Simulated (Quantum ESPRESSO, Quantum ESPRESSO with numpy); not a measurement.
# Carriers in BaO2, part 5 of 5

Wanted: the gap, valleys, effective masses and constant-relaxation-time transport of BaO2.

Quantum ESPRESSO 7.5; DFT LDA, scalar-relativistic, plane waves, GBRV ultrasoft pseudopotentials.

So far, gap on the ground-state mesh (eV): step 2 (a first look on a coarse mesh) 2.28; step 3 (relaxation) 1.66. The relaxed cell has a, b, c = 3.909, 6.816, 3.460 Å (conventional setting).

## Step 7: Effective masses

Central differences along 13 directions give the curvature at each extremum. Two step lengths are used, which the caption names.

bands.in reads:

```
 &control
  verbosity = 'high'
    calculation='bands',
    prefix='x',
    outdir='./tmp',
    pseudo_dir='./pseudo',
 /
 &system
  nbnd = 20
    ibrav=0,
    nat=3,
    ntyp=2,
    ecutwfc=45.0,
    ecutrho=270.0,
    occupations='fixed',
 /
 &electrons
  diago_full_acc = .true.
  diago_thr_init = 1.0d-9
    conv_thr=1.0d-12,
    mixing_beta=0.7,
    electron_maxstep=100,
 /
ATOMIC_SPECIES
 Ba    137.3270  Ba.upf
 O      15.9990  O.upf
CELL_PARAMETERS angstrom
     1.954274262   -3.408227219    0.000000000
     1.954274262    3.408227219    0.000000000
     0.000000000    0.000000000    3.460118279
ATOMIC_POSITIONS crystal
 Ba     0.000000000   0.000000000   0.000000000
 O      0.391342786   0.608657214   0.500000000
 O      0.608657214   0.391342786   0.500000000
K_POINTS crystal
 265
   0.000000000  0.000000000  0.000000000 1
   0.002488259  0.002488259  0.000000000 1
  -0.004339490  0.004339490  0.000000000 1
   0.000000000  0.000000000  0.004405559 1
  -0.001309018  0.004827948  0.000000000 1
   0.004827948 -0.001309018  0.000000000 1
   0.001759465  0.001759465  0.003115201 1
   0.001759465  0.001759465 -0.003115201 1
      [... 257 more points cut here ...]
```

Started as:

```sh
$ OMP_NUM_THREADS=1 mpirun -n 4 pw.x -nk 4 -in bands.in > bands.out
```

Output:

```text
[banner, memory and clock lines left out]
Program PWSCF v.7.5

     Atomic positions and unit cell read from directory:
     ./tmp/x.save/

     Message from routine setup:
     using ibrav=0 with symmetry is DISCOURAGED, use correct ibrav instead

     G-vector sticks info

     bravais-lattice index     =            0
     lattice parameter (alat)  =       7.4243  a.u.
     unit-cell volume          =     311.0510 (a.u.)^3
     number of atoms/cell      =            3
     number of atomic types    =            2
     number of electrons       =        22.00
     number of Kohn-Sham states=           20
     kinetic-energy cutoff     =      45.0000  Ry
     charge density cutoff     =     270.0000  Ry
     Exchange-correlation= SLA  PZ   NOGX NOGC
                           (   1   1   0   0   0   0   0)

     celldm(1)=   7.424291  celldm(2)=   0.000000  celldm(3)=   0.000000
     celldm(4)=   0.000000  celldm(5)=   0.000000  celldm(6)=   0.000000

     crystal axes: (cart. coord. in units of alat)
               a(1) = (   0.497427  -0.867506   0.000000 )
               a(2) = (   0.497427   0.867506   0.000000 )
               a(3) = (   0.000000   0.000000   0.880714 )

     reciprocal axes: (cart. coord. in units 2 pi/alat)
               b(1) = (  1.005173 -0.576365  0.000000 )
               b(2) = (  1.005173  0.576365 -0.000000 )
               b(3) = ( -0.000000  0.000000  1.135443 )

     PseudoPot. # 1 for Ba read from file:
     ./pseudo/Ba.upf
     Pseudo is Ultrasoft + core correction, Zval = 10.0
     Using radial grid of  907 points,  7 beta functions with:
                l(1) =   0
                l(2) =   0
                l(3) =   1
                l(4) =   1
                l(5) =   2
                l(6) =   2
                l(7) =   3
     Q(r) pseudized with  6 coefficients,  rinner =    1.700   1.700   1.700
                                                       1.700   1.700   1.700
                                                       1.700

     PseudoPot. # 2 for O  read from file:
     ./pseudo/O.upf
     Pseudo is Ultrasoft + core correction, Zval =  6.0
     Using radial grid of  737 points,  5 beta functions with:
                l(1) =   0
                l(2) =   0
                l(3) =   1
                l(4) =   1
                l(5) =   2
     Q(r) pseudized with  8 coefficients,  rinner =    0.900   0.900   0.900
                                                       0.900   0.900

     atomic species   valence    mass     pseudopotential
     Ba               10.00   137.32700     Ba( 1.00)
     O                 6.00    15.99900     O ( 1.00)

      8 Sym. Ops., with inversion, found

   Cartesian axes

     site n.     atom                  positions (alat units)
         1        Ba     tau(   1) = (   0.0000000   0.0000000   0.0000000  )
         2        O      tau(   2) = (   0.4974270   0.1885215   0.4403569  )
         3        O      tau(   3) = (   0.4974270  -0.1885215   0.4403569  )

   Crystallographic axes

     site n.     atom                  positions (cryst. coord.)
         1        Ba     tau(   1) = (  0.0000000  0.0000000  0.0000000  )
         2        O      tau(   2) = (  0.3913428  0.6086572  0.5000000  )
         3        O      tau(   3) = (  0.6086572  0.3913428  0.5000000  )

     number of k points=   265
                       cart. coord. in units 2pi/alat
        k(    1) = (   0.0000000   0.0000000   0.0000000), wk =   0.0075472
        k(    2) = (   0.0050023  -0.0000000   0.0000000), wk =   0.0075472
        k(    3) = (   0.0000000   0.0050023   0.0000000), wk =   0.0075472
        k(    4) = (   0.0000000   0.0000000   0.0050023), wk =   0.0075472
        k(    5) = (   0.0035371   0.0035371   0.0000000), wk =   0.0075472
        k(    6) = (   0.0035371  -0.0035371   0.0000000), wk =   0.0075472
        [...]

                       cryst. coord.
        k(    1) = (   0.0000000   0.0000000   0.0000000), wk =   0.0075472
        k(    2) = (   0.0024883   0.0024883   0.0000000), wk =   0.0075472
        k(    3) = (  -0.0043395   0.0043395   0.0000000), wk =   0.0075472
        k(    4) = (   0.0000000   0.0000000   0.0044056), wk =   0.0075472
        k(    5) = (  -0.0013090   0.0048279   0.0000000), wk =   0.0075472
        k(    6) = (   0.0048279  -0.0013090   0.0000000), wk =   0.0075472
        [...]

     Dense  grid:    23345 G-vectors     FFT dimensions: (  40,  40,  36)

     Smooth grid:    12655 G-vectors     FFT dimensions: (  32,  32,  27)

     Dynamical RAM for                 wfc:       0.48 MB

     Dynamical RAM for     wfc (w. buffer):       0.48 MB

     Dynamical RAM for           str. fact:       0.71 MB

     Dynamical RAM for           local pot:       0.00 MB

     Dynamical RAM for          nlocal pot:       1.23 MB

     Dynamical RAM for                qrad:       4.93 MB

     Dynamical RAM for          rho,v,vnew:       2.39 MB

     Dynamical RAM for           G-vectors:       1.43 MB

     Dynamical RAM for          h,s,v(r/c):       0.07 MB

     Dynamical RAM for          <psi|beta>:       0.02 MB

     Dynamical RAM for                 psi:       0.97 MB

     Dynamical RAM for                hpsi:       0.97 MB

     Dynamical RAM for                spsi:       0.97 MB

     Dynamical RAM for      wfcinit/wfcrot:       0.98 MB

     Dynamical RAM for           addusdens:      31.79 MB

     Check: negative core charge=   -0.000002

     The potential is recalculated from file :
     ./tmp/x.save/charge-density

     negative rho (up, down):  8.786E-02 0.000E+00
     Starting wfcs are   21 randomized atomic wfcs

     Band Structure Calculation
     Davidson diagonalization with overlap

     Computing kpt #:     1  of    67 on this pool

     Computing kpt #:     2  of    67 on this pool

     Computing kpt #:     3  of    67 on this pool

     Computing kpt #:     4  of    67 on this pool

     Computing kpt #:     5  of    67 on this pool

     Computing kpt #:     6  of    67 on this pool

     Computing kpt #:     7  of    67 on this pool

     Computing kpt #:     8  of    67 on this pool

     Computing kpt #:     9  of    67 on this pool

     Computing kpt #:    10  of    67 on this pool

     Computing kpt #:    11  of    67 on this pool

     Computing kpt #:    12  of    67 on this pool

     Computing kpt #:    13  of    67 on this pool

     Computing kpt #:    14  of    67 on this pool

     Computing kpt #:    15  of    67 on this pool

     Computing kpt #:    16  of    67 on this pool

[...]
Computing kpt #:    60  of    67 on this pool

     Computing kpt #:    61  of    67 on this pool

     Computing kpt #:    62  of    67 on this pool

     Computing kpt #:    63  of    67 on this pool

     Computing kpt #:    64  of    67 on this pool

     Computing kpt #:    65  of    67 on this pool

     Computing kpt #:    66  of    67 on this pool

     Computing kpt #:    67  of    67 on this pool

     ethr =  1.00E-09,  avg # of iterations = 34.0

     End of band structure calculation

          k = 0.0000 0.0000 0.0000 (  1583 PWs)   bands (ev):

   -16.9615 -11.0980  -4.2642  -1.7710  -1.3411  -1.2826   3.0427   6.0030
     6.5068   7.7403   9.5166  11.3466  14.3918  14.5263  15.7522  16.2290
    17.9174  18.0050  18.7079  18.7337

          k = 0.0050-0.0000 0.0000 (  1579 PWs)   bands (ev):

   -16.9615 -11.0981  -4.2642  -1.7709  -1.3410  -1.2828   3.0428   6.0027
     6.5065   7.7406   9.5166  11.3471  14.3918  14.5265  15.7529  16.2281
    17.9178  18.0058  18.7081  18.7328

          k = 0.0000 0.0050 0.0000 (  1579 PWs)   bands (ev):

   -16.9615 -11.0980  -4.2644  -1.7711  -1.3410  -1.2828   3.0432   6.0029
     6.5066   7.7408   9.5165  11.3469  14.3771  14.5412  15.7518  16.2292
    17.9172  18.0055  18.7077  18.7319

          k = 0.0000 0.0000 0.0050 (  1583 PWs)   bands (ev):

   -16.9614 -11.0981  -4.2641  -1.7709  -1.3413  -1.2826   3.0428   6.0026
     6.5065   7.7404   9.5165  11.3473  14.3916  14.5264  15.7527  16.2286
    17.9177  18.0052  18.6885  18.7529

     [... levels at further points cut ...]
          k = 0.0108-0.0108-0.0108 (  1582 PWs)   bands (ev):

   -16.9607 -11.0989  -4.2654  -1.7704  -1.3415  -1.2840   3.0457   5.9998
     6.5024   7.7439   9.5150  11.3529  14.3371  14.5821  15.7565  16.2242
    17.9198  18.0110  18.6510  18.7773

     XML data file, pseudopotentials, collected wavefunctions
```

It took 16 s on 4 MPI ranks of Arm Neoverse V2, shared host; peak memory 0.09 GiB.

This step gave:

```
gap                             : 1.656 eV
least direct gap at the extrema : 1.83 eV
```

Principal masses from central differences at 0.008 and 0.03 1/Å; none where several bands meet, where no mass tensor could be fitted or where the gap at the point is too small for a parabola; 0.04 and 0.08 1/Å away from Γ, extrapolated to zero step, since the plane-wave count jumps with k. Band extrema:

```tsv
band	point	k1	k2	k3	valleys in the zone	degeneracy	E - E_VBM (eV)	direct gap there (eV)	m1 (m_e)	m2 (m_e)	m3 (m_e)	DOS mass of one valley (m_e)	conductivity mass (m_e)	non-parabolicity (1/eV)
conduction	Γ	0	0	0	1	1	1.656	1.83	0.357	0.583	1.02	0.596	0.545	-
conduction	T	-0.5	0.5	-0.5	1	1	2.468	2.468	0.325	0.46	0.828	0.498	0.464	-
conduction	S	0	-0.5	0	2	1	2.632	3.026	0.32	0.542	0.829	0.524	0.486	-
valence	T	-0.5	0.5	-0.5	1	1	0	2.468	0.462	1	6.39	1.44	0.904	-
valence	Γ	0	0	0	1	1	-0.1745	1.83	1.6	1.65	7.39	2.69	2.2	-
```

Cartesian directions of the cell. Directional masses, by row:

```tsv
band	point	branch from the edge	offset from the edge (eV)	m along 100 (m_e)	m along 010 (m_e)	m along 001 (m_e)	m along 110 (m_e)	m along 101 (m_e)	m along 011 (m_e)	m along 111 (m_e)
conduction	Γ	1	0	0.583	1.02	0.357	0.744	0.443	0.527	0.545
conduction	T	1	0	0.46	0.325	0.828	0.381	0.591	0.467	0.465
conduction	S	1	0	0.825	0.321	0.542	0.44	0.654	0.403	0.469
valence	T	1	0	0.462	1	6.36	0.633	0.862	1.74	0.904
valence	Γ	1	0	7.41	1.6	1.66	2.63	2.7	1.63	2.2
```

Band alignment, in eV, zero at the valence-band maximum:

```tsv
	energy (eV)
conduction Γ	1.66
conduction T	2.47
conduction S	2.63
valence T	0.00
valence Γ	-0.17
```

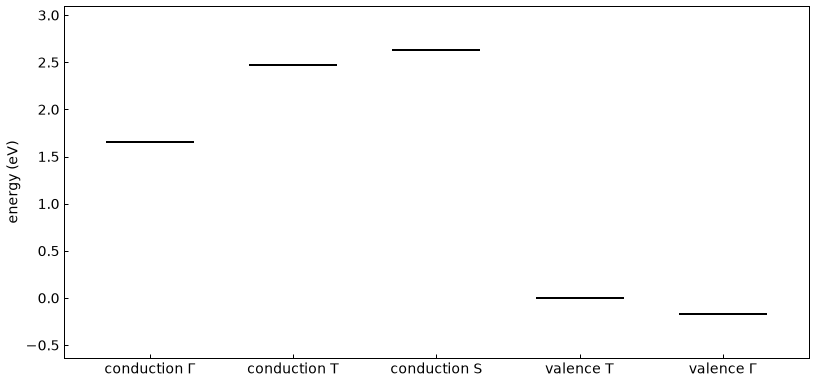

Band alignment.

The refined gap is 1.656 eV, within a few meV of the value on the ground-state mesh. Spin–orbit coupling is left out, and with these heavy atoms it can move the edges and change the masses.

## Step 8: Boltzmann transport at constant relaxation time

The bands are interpolated by star functions and summed on a fine mesh. With rigid bands and one relaxation time τ, the Seebeck coefficient is free of τ and the conductivities scale with it.

This step: DFT LDA, scalar-relativistic, plane waves, GBRV ultrasoft pseudopotentials (Quantum ESPRESSO with numpy post-processing).

This step gave:

```
hole density-of-states mass at 300 K     : 1.68 m_e, all valleys
electron density-of-states mass at 300 K : 0.607 m_e, all valleys; rough where light
gap used                                 : 1.656 eV
```

Rigid bands, constant relaxation time; rows that the mesh does not resolve are left out. Transport, by row, the first 40 of 48 rows:

```tsv
T (K)	doping (cm^-3, + holes)	mu - E_VBM (eV)	S x (uV/K)	S y (uV/K)	S z (uV/K)	sigma/tau x (1/(Ω m s))	sigma/tau y (1/(Ω m s))	sigma/tau z (1/(Ω m s))	kappa_e/tau x (W/(m K s))	kappa_e/tau y (W/(m K s))	kappa_e/tau z (W/(m K s))	S² sigma/tau x (W/(m K² s))	S² sigma/tau y (W/(m K² s))	S² sigma/tau z (W/(m K² s))	R_H, B along z (cm³/C)	Lorenz number (1e-8 V²/K²)	conductivity mass (m_e)	minority/majority carriers	mean S with tau ~ 1/DOS (uV/K)
300	-1.00e21	2.078	-32.9	-25.2	-34.7	4.38e19	9.63e18	7.59e19	3.13e14	6.97e13	5.44e14	4.73e10	6.12e9	9.16e10	-0.00622	2.39	0.654	6.90e-37	-23.6
300	-3.00e20	1.898	-59.1	-30	-61.4	1.39e19	4.94e18	2.32e19	1.06e14	3.49e13	1.78e14	4.84e10	4.44e9	8.75e10	-0.0207	2.52	0.603	2.40e-33	-2.4
300	-1.00e20	1.778	-84.6	-71.5	-84.7	4.74e18	2.31e18	7.87e18	3.29e13	1.44e13	5.47e13	3.39e10	1.18e10	5.64e10	-0.0624	2.28	0.567	7.30e-31	-50.3
300	-3.00e19	1.702	-154.3	-147.1	-154.9	1.44e18	7.56e17	2.38e18	8.90e12	4.25e12	1.47e13	3.43e10	1.64e10	5.71e10	-0.208	2.03	0.554	4.70e-29	-116.1
300	-1.00e19	1.659	-237	-231.9	-237.8	4.81e17	2.56e17	7.92e17	2.82e12	1.37e12	4.65e12	2.70e10	1.37e10	4.48e10	-0.624	1.93	0.553	7.50e-28	-194.1
300	-3.00e18	1.622	-336.2	-331.8	-337.1	1.44e17	7.69e16	2.37e17	8.26e11	4.04e11	1.36e12	1.63e10	8.46e9	2.69e10	-2.08	1.89	0.553	1.00e-26	-291.1
300	-1.00e18	1.592	-429.5	-425.4	-430.5	4.81e16	2.56e16	7.90e16	2.73e11	1.34e11	4.50e11	8.87e9	4.64e9	1.46e10	-6.26	1.87	0.554	9.70e-26	-383.8
300	-1.00e17	1.532	-627.3	-623.3	-628.3	4.81e15	2.56e15	7.90e15	2.73e10	1.34e10	4.49e10	1.89e9	9.96e8	3.12e9	-62.6	1.87	0.554	1.00e-23	-581.3
300	1.00e17	0.163	750.7	784	775.2	4.18e15	2.75e15	3.20e14	2.19e10	1.95e10	2.55e9	2.36e9	1.69e9	1.92e8	61.7	2.02	1.17	1.00e-23	690.9
300	1.00e18	0.1034	552.5	585.8	577.1	4.18e16	2.75e16	3.20e15	2.19e11	1.95e11	2.55e10	1.27e10	9.43e9	1.06e9	6.17	2.02	1.17	1.00e-25	492.7
300	3.00e18	0.0747	458.2	491.7	483	1.25e17	8.24e16	9.57e15	6.56e11	5.87e11	7.67e10	2.62e10	1.99e10	2.23e9	2.06	2.03	1.17	1.10e-26	398.5
300	1.00e19	0.0426	355.9	389.6	381.4	4.13e17	2.74e17	3.17e16	2.18e12	1.96e12	2.57e11	5.23e10	4.17e10	4.62e9	0.617	2.04	1.18	9.50e-28	296.4
300	3.00e19	0.0115	265.3	299.6	292.7	1.21e18	8.22e17	9.40e16	6.52e12	5.93e12	7.81e11	8.51e10	7.37e10	8.05e9	0.205	2.07	1.19	9.50e-29	206.2
300	1.00e20	-0.0284	174.4	210.5	208.5	3.74e18	2.72e18	3.02e17	2.13e13	2.01e13	2.70e12	1.14e11	1.21e11	1.31e10	0.0613	2.17	1.25	6.10e-30	116.2
300	3.00e20	-0.0764	108.9	147.3	159.7	9.39e18	8.04e18	8.62e17	5.85e13	6.07e13	8.63e12	1.11e11	1.74e11	2.20e10	0.0202	2.33	1.39	3.20e-31	50.8
300	1.00e21	-0.1479	66.2	102.2	144	2.14e19	2.55e19	3.11e18	1.49e14	1.85e14	2.95e13	9.39e10	2.66e11	6.45e10	0.00593	2.42	1.69	6.00e-33	10.3
600	-1.00e21	2.072	-64.2	-45.5	-65.1	4.37e19	9.56e18	7.59e19	5.98e14	1.32e14	1.03e15	1.80e11	1.98e10	3.22e11	-0.00617	2.27	0.655	8.90e-19	-41.2
600	-3.00e20	1.878	-111.5	-70.6	-114.2	1.37e19	4.55e18	2.32e19	1.99e14	5.93e13	3.39e14	1.71e11	2.27e10	3.02e11	-0.0208	2.4	0.612	1.30e-16	-39
600	-1.00e20	1.756	-162.4	-128.9	-164.3	4.68e18	2.02e18	7.81e18	6.68e13	2.19e13	1.13e14	1.24e11	3.35e10	2.11e11	-0.0626	2.32	0.583	4.10e-15	-95.5
600	-3.00e19	1.663	-246.1	-219.5	-247.7	1.42e18	6.67e17	2.36e18	1.90e13	6.60e12	3.21e13	8.60e10	3.21e10	1.45e11	-0.209	2.17	0.571	8.20e-14	-183.4
600	-1.00e19	1.596	-334.8	-310.3	-336.3	4.74e17	2.28e17	7.86e17	6.20e12	2.18e12	1.05e13	5.32e10	2.19e10	8.89e10	-0.626	2.11	0.568	8.90e-13	-272.5
600	-3.00e18	1.53	-436.4	-412.8	-437.9	1.42e17	6.89e16	2.36e17	1.84e12	6.53e11	3.11e12	2.71e10	1.17e10	4.53e10	-2.09	2.09	0.567	1.10e-11	-374.1
600	-1.00e18	1.472	-530.4	-507	-532	4.75e16	2.30e16	7.87e16	6.13e11	2.18e11	1.03e12	1.34e10	5.91e9	2.23e10	-6.26	2.08	0.567	9.70e-11	-468.2
600	-1.00e17	1.353	-728.6	-705.3	-730.1	4.75e15	2.30e15	7.87e15	6.12e10	2.17e10	1.03e11	2.52e9	1.15e9	4.19e9	-62.6	2.08	0.567	9.80e-9	-666.3
600	1.00e17	0.3994	873.3	926.4	991	2.67e15	2.54e15	3.54e14	2.97e10	3.48e10	8.19e9	2.04e9	2.18e9	3.48e8	62	2.18	1.52	9.80e-9	798.1
600	1.00e18	0.2803	675	728	792.7	2.67e16	2.54e16	3.54e15	2.97e11	3.48e11	8.19e10	1.22e10	1.34e10	2.22e9	6.2	2.18	1.52	9.80e-11	599.7
600	3.00e18	0.2234	580.5	633.5	698.2	8.00e16	7.60e16	1.06e16	8.91e11	1.04e12	2.46e11	2.70e10	3.05e10	5.18e9	2.07	2.18	1.52	1.10e-11	505.2
600	1.00e19	0.1607	477.3	530.2	595.2	2.66e17	2.53e17	3.54e16	2.97e12	3.47e12	8.17e11	6.05e10	7.12e10	1.26e10	0.62	2.18	1.52	9.70e-13	402
600	3.00e19	0.1028	384.2	437	502.7	7.87e17	7.59e17	1.07e17	8.84e12	1.04e13	2.44e12	1.16e11	1.45e11	2.69e10	0.207	2.18	1.53	1.10e-13	308.8
600	1.00e20	0.037	285.8	337.7	405.7	2.52e18	2.51e18	3.58e17	2.89e13	3.40e13	8.04e12	2.06e11	2.87e11	5.90e10	0.0618	2.19	1.57	8.80e-15	210.2
600	3.00e20	-0.029	204.8	253.8	326.4	6.87e18	7.42e18	1.11e18	8.19e13	9.79e13	2.33e13	2.88e11	4.78e11	1.18e11	0.0204	2.2	1.65	8.20e-16	128.7
600	1.00e21	-0.1152	135.4	173.9	250.5	1.81e19	2.36e19	4.11e18	2.33e14	2.91e14	7.33e13	3.32e11	7.14e11	2.58e11	0.00596	2.17	1.84	4.70e-17	63.3
900	-1.00e21	2.062	-91.2	-65	-92.2	4.35e19	9.37e18	7.55e19	8.51e14	1.90e14	1.47e15	3.62e11	3.95e10	6.42e11	-0.00609	2.17	0.658	1.60e-12	-56.7
900	-3.00e20	1.85	-154.8	-109.2	-157.5	1.36e19	4.14e18	2.31e19	2.76e14	7.53e13	4.71e14	3.25e11	4.93e10	5.72e11	-0.0209	2.24	0.622	8.30e-11	-77
900	-1.00e20	1.715	-223.1	-177.3	-225.9	4.61e18	1.72e18	7.75e18	9.58e13	2.72e13	1.63e14	2.29e11	5.40e10	3.96e11	-0.0628	2.26	0.601	1.40e-9	-140.2
900	-3.00e19	1.6	-314.5	-271.4	-317.2	1.39e18	5.61e17	2.34e18	2.87e13	8.26e12	4.90e13	1.38e11	4.13e10	2.35e11	-0.209	2.23	0.591	2.10e-8	-232.8
900	-1.00e19	1.508	-405.3	-363.4	-408	4.65e17	1.92e17	7.79e17	9.55e12	2.76e12	1.63e13	7.65e10	2.53e10	1.30e11	-0.628	2.21	0.589	2.00e-7	-324.1
900	-3.00e18	1.413	-507.7	-466.2	-510.3	1.40e17	5.80e16	2.34e17	2.86e12	8.28e11	4.88e12	3.60e10	1.26e10	6.09e10	-2.09	2.2	0.588	2.30e-6	-426.7
900	-1.00e18	1.327	-601.9	-560.5	-604.6	4.66e16	1.94e16	7.80e16	9.55e11	2.78e11	1.63e12	1.69e10	6.09e9	2.85e10	-6.28	2.21	0.587	2.10e-5	-521
900	-1.00e17	1.148	-798	-753.1	-802.4	4.67e15	1.95e15	7.81e15	1.15e11	5.03e10	1.68e11	2.98e9	1.11e9	5.03e9	-62.4	2.56	0.587	0.0021	-718.9
```

Mean of the diagonal. The Seebeck coefficient by p-type doping:

```tsv
p-type doping (cm^-3)	300 K (μV/K)	600 K (μV/K)	900 K (μV/K)
1.0e17	770	930	982
1.0e18	572	732	816
3.0e18	478	637	722
1.0e19	376	534	619
3.0e19	286	441	524
1.0e20	198	343	422
3.0e20	139	262	332
1.0e21	104	187	241
```

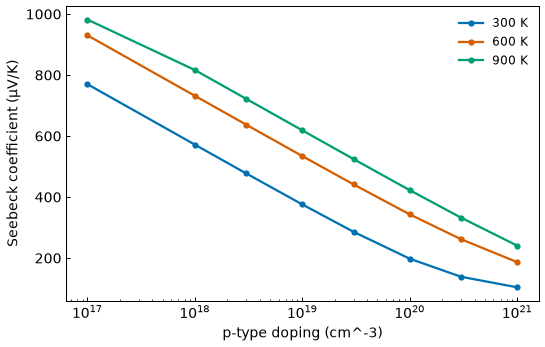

Seebeck coefficient against p-type doping.

The density of states has structure finer than the step of the table below, so its rows give means over 0.25 eV, whole bins alone (the curve runs from -1.5 to 3.14 eV). Peaks (eV: height): -1.080: 3.68, -0.500: 2.90.

Density of states against energy, zero at the valence-band maximum; means over each step:

```tsv
energy (eV)	density of states (states/eV/cell)
-1.25	2.58
-1.00	3.23
-0.75	2.36
-0.50	2.64
-0.25	1.45
0.00	0.105
0.25	0
0.50	0
0.75	0
1.00	0
1.25	0
1.50	0
1.75	0.0431
2.00	0.183
2.25	0.263
2.50	0.311
2.75	0.504
3.00	0.802
```

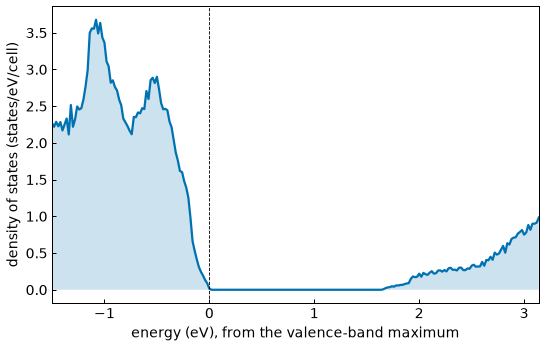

Density of states against energy.

Settings: bands on 12×12×12 points, 1820 star functions (5 a point), sums on 70×70×70; no shift of the gap.

The thermal density-of-states mass of electrons, 0.61 mₑ, agrees with 0.60 mₑ from the curvature and the valley count.

## Step 9: Outcome

| Item | Value |
| --- | --- |
| gap | 1.656 eV, indirect |
| valence-band maximum | T |
| conduction-band minimum | Γ |
| electron masses (mₑ) | 0.357, 0.583, 1.02 |
| hole masses (mₑ) | 0.462, 1, 6.39 |
| Seebeck coefficient at 300 K, n-type 1e19 cm⁻³ (x, y, z) | -237, -232, -238 µV/K |
| Seebeck coefficient at 300 K, p-type 1e19 cm⁻³ (x, y, z) | 356, 390, 381 µV/K |

What this shows: BaO2 has an indirect gap of 1.66 eV at this level, from T to Γ, with conductivity masses of 0.55 mₑ (from the curvature) for electrons and 0.90 mₑ for holes. The conduction valley is anisotropic: its heaviest mass is 2.9 times its lightest. At 1e20 cm⁻³ and 300 K the power factor over τ is larger for holes, by a factor of 2.4; equal relaxation times are assumed, which favours heavy bands. Between 1e17 and 1e18 cm⁻³ the Seebeck coefficient of holes falls by 198 µV/K, the (k/e) ln 10 = 198 µV/K a decade of a non-degenerate gas. Semilocal functionals usually give gaps that are too small, and light masses that are too light along with them. Spin–orbit coupling is left out, which can shift and split bands of the heavier elements.

[Launcher and loader lines and one remark on files are left out of these logs.]

[Logs are printed without paths, hosts, clocks, repeated set-up lines and the standing remarks that a program may print on its own settings, such as how far it seeks lower states.]

[Hosts, paths, dates, database ids (printed as entryN), source tags and the programs' standing remarks are cut or masked in the printed files.]
